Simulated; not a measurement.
**Single-point calculation, with input and output: C₈H₁₃NSi (charge +1)**

C₈H₁₃NSi, charge +1, multiplicity 2, computed with UKS PBEsol/def2-SVPD.

The geometry comes from this level: PBE0-D4/def2-TZVP. Figures and captions count atoms from 1; the log counts them from 0 in places.

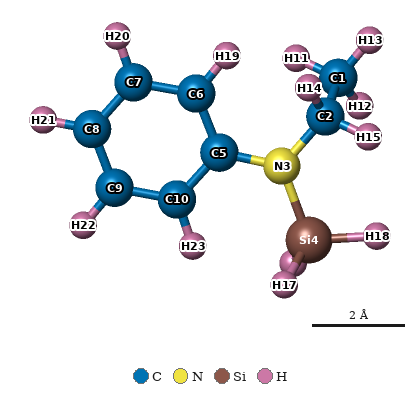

**Figure 1.** The structure as given in the input (ball-and-stick view, seen on its broad side; atoms are numbered from 1 in the order of the input). Bond lengths as drawn: C–C 1.38 to 1.52 Å, C–H 1.08 to 1.09 Å, C–N 1.39 to 1.46 Å, H–Si 1.48 to 1.49 Å and N–Si 1.74 Å.

Input file:
```yaml
crystal:
  periodic: [false, false, false]
  atoms:
    - {symbol: C, position_ang: [-0.583105, -2.015616, -1.723327]}
    - {symbol: C, position_ang: [0.329974, -1.935551, -0.511116]}
    - {symbol: N, position_ang: [-0.086154, -0.943369, 0.468812]}
    - {symbol: Si, position_ang: [-0.982509, -1.449185, 1.869706]}
    - {symbol: C, position_ang: [0.192423, 0.399517, 0.232057]}
    - {symbol: C, position_ang: [0.910156, 0.836126, -0.887883]}
    - {symbol: C, position_ang: [1.184062, 2.181493, -1.074032]}
    - {symbol: C, position_ang: [0.754427, 3.134225, -0.165333]}
    - {symbol: C, position_ang: [0.037625, 2.713730, 0.945297]}
    - {symbol: C, position_ang: [-0.240534, 1.374379, 1.141548]}
    - {symbol: H, position_ang: [-0.668084, -1.049987, -2.224555]}
    - {symbol: H, position_ang: [-1.587316, -2.326522, -1.425763]}
    - {symbol: H, position_ang: [-0.201815, -2.743351, -2.444200]}
    - {symbol: H, position_ang: [1.361637, -1.731619, -0.816021]}
    - {symbol: H, position_ang: [0.354744, -2.907884, -0.014487]}
    - {symbol: H, position_ang: [-2.350948, -0.865810, 1.911249]}
    - {symbol: H, position_ang: [-0.296226, -1.071897, 3.134758]}
    - {symbol: H, position_ang: [-1.079072, -2.926064, 1.772052]}
    - {symbol: H, position_ang: [1.259736, 0.129443, -1.627589]}
    - {symbol: H, position_ang: [1.743163, 2.484133, -1.952645]}
    - {symbol: H, position_ang: [0.970360, 4.184160, -0.319604]}
    - {symbol: H, position_ang: [-0.313185, 3.436638, 1.673251]}
    - {symbol: H, position_ang: [-0.804261, 1.085909, 2.023025]}
basis:
  gaussian: {orbitals: def2-SVPD, fitting: {mean_field: def2-universal-jkfit}}
total_charge: 1
magnetization: {spin_polarized: true, initial_magnetization: 1}
hamiltonian: {xc: {name: PBEsol}}
output: {forces: true}
```

Machine: 4 CPU threads, shared host.

Launch command:
```bash
dft run in.yaml --threads 4 --pin off --events-out ev --progress --plain --max-ram 66560MiB --backend cuda --devices 0, --max-vram 37GiB
```

Output:
```
Functional definition: PBEsol
  name "PBEsol"
  cite "Perdew et al., Phys. Rev. Lett. 100, 136406 (2008) doi:10.1103/PhysRevLett.100.136406"
  cite "Perdew, Burke & Ernzerhof, Phys. Rev. Lett. 77, 3865 (1996) doi:10.1103/PhysRevLett.77.3865"
  parent pbesol
  exchange = pbesol_x
  correlation = pbesol_c
1039 factors; integrals over basis functions are off by at most 3.1e-1 eV
mean field evaluation 1: about -17754.9519 eV, gradient 7.2e1 eV
mean field evaluation 2: about -17470.3604 eV, gradient 2.2e2 eV
mean field evaluation 4: about -17775.8336 eV, gradient 4.0e1 eV
mean field evaluation 8: about -17785.2779 eV, gradient 1.5e0 eV
mean field evaluation 16: about -17785.2824 eV, gradient 4.6e-3 eV
mean field -17785.28243646 eV, -653.5970742424 hartree, gradient 7.2e-5 eV, S^2 0.755076; 1 other end points of the search recorded, 0 dependent functions left out
the calculation of the forces begins
reference -17785.28250062 eV, -653.5970766002 hartree; 41, 40 occupied and 267, 268 virtual orbitals, 1039 factors
Total energy: -17785.28250062 eV, -653.5970766002 hartree
Atom 0 at    -0.583105    -2.015616    -1.723327 Å, force    -0.067324     0.110540     0.307893 eV/Å
Atom 1 at     0.329974    -1.935551    -0.511116 Å, force    -0.005044    -0.091768    -0.128121 eV/Å
Atom 2 at    -0.086154    -0.943369     0.468812 Å, force     1.044094     1.729176    -1.687753 eV/Å
Atom 3 at    -0.982509    -1.449185     1.869706 Å, force    -1.235466    -1.009317     1.826507 eV/Å
Atom 4 at     0.192423     0.399517     0.232057 Å, force    -0.276880    -1.401816     0.265710 eV/Å
Atom 5 at     0.910156     0.836126    -0.887883 Å, force     0.496819     0.407911    -0.716460 eV/Å
Atom 6 at     1.184062     2.181493    -1.074032 Å, force     0.167873    -0.769089    -0.530616 eV/Å
Atom 7 at     0.754427     3.134225    -0.165333 Å, force     0.001884     0.168210     0.045273 eV/Å
Atom 8 at     0.037625     2.713730     0.945297 Å, force    -0.423262    -0.356807     0.597704 eV/Å
Atom 9 at    -0.240534     1.374379     1.141548 Å, force    -0.237677     0.663285     0.581670 eV/Å
Atom 10 at    -0.668084    -1.049987    -2.224555 Å, force    -0.026297     0.518007    -0.275383 eV/Å
Atom 11 at    -1.587316    -2.326522    -1.425763 Å, force    -0.504004    -0.170232     0.108358 eV/Å
Atom 12 at    -0.201815    -2.743351    -2.444200 Å, force     0.244877    -0.358009    -0.227594 eV/Å
Atom 13 at     1.361637    -1.731619    -0.816021 Å, force     0.484496     0.193455    -0.120752 eV/Å
Atom 14 at     0.354744    -2.907884    -0.014487 Å, force    -0.033060    -0.460114     0.308176 eV/Å
Atom 15 at    -2.350948    -0.865810     1.911249 Å, force    -0.179425     0.245762    -0.208990 eV/Å
Atom 16 at    -0.296226    -1.071897     3.134758 Å, force     0.308279     0.173384     0.078002 eV/Å
Atom 17 at    -1.079072    -2.926064     1.772052 Å, force     0.065762    -0.207021    -0.142337 eV/Å
Atom 18 at     1.259736     0.129443    -1.627589 Å, force     0.243302    -0.424045    -0.436316 eV/Å
Atom 19 at     1.743163     2.484133    -1.952645 Å, force     0.319942     0.153908    -0.493102 eV/Å
Atom 20 at     0.970360     4.184160    -0.319604 Å, force     0.140593     0.635056    -0.087786 eV/Å
Atom 21 at    -0.313185     3.436638     1.673251 Å, force    -0.204294     0.400484     0.417410 eV/Å
Atom 22 at    -0.804261     1.085909     2.023025 Å, force    -0.325188    -0.150962     0.518508 eV/Å
Dipole moment:     0.094092     0.045989    -0.092432 e Å
```

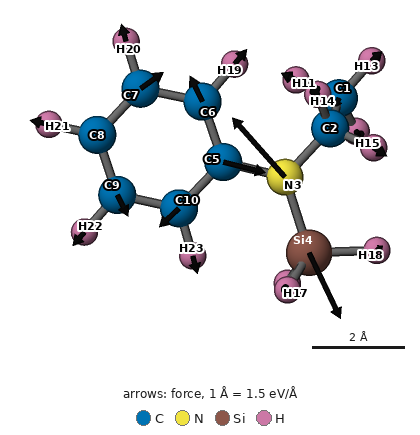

**Figure 2.** Forces on the atoms as black arrows (ball-and-stick view, seen at a tilt; atoms are numbered from 1 in the order of the input); the smallest are left out. The largest act on N3 (2.63 eV/Å); Si4 (2.43 eV/Å); C5 (1.45 eV/Å); C6 (0.96 eV/Å), among others. The geometry is not a stationary point of this energy.

Summary:

```json
{"quantity": "outcome", "value": "converged"}
{"quantity": "total energy", "value": "−17785.2825 eV"}
{"quantity": "⟨S²⟩", "value": "0.755"}
{"quantity": "SCF solution under orbital rotations", "value": "stable"}
{"quantity": "largest force (length of the vector)", "value": "2.632 eV/Å"}
{"quantity": "wall time", "value": "2.8 s (CPU time 5 s)"}
{"quantity": "peak memory", "value": "0.86 GiB"}
```

Hardware: one NVIDIA H100 GPU, with 4 threads of AMD EPYC 7R13. The machine and GPU were shared with other jobs. The program was a development build.
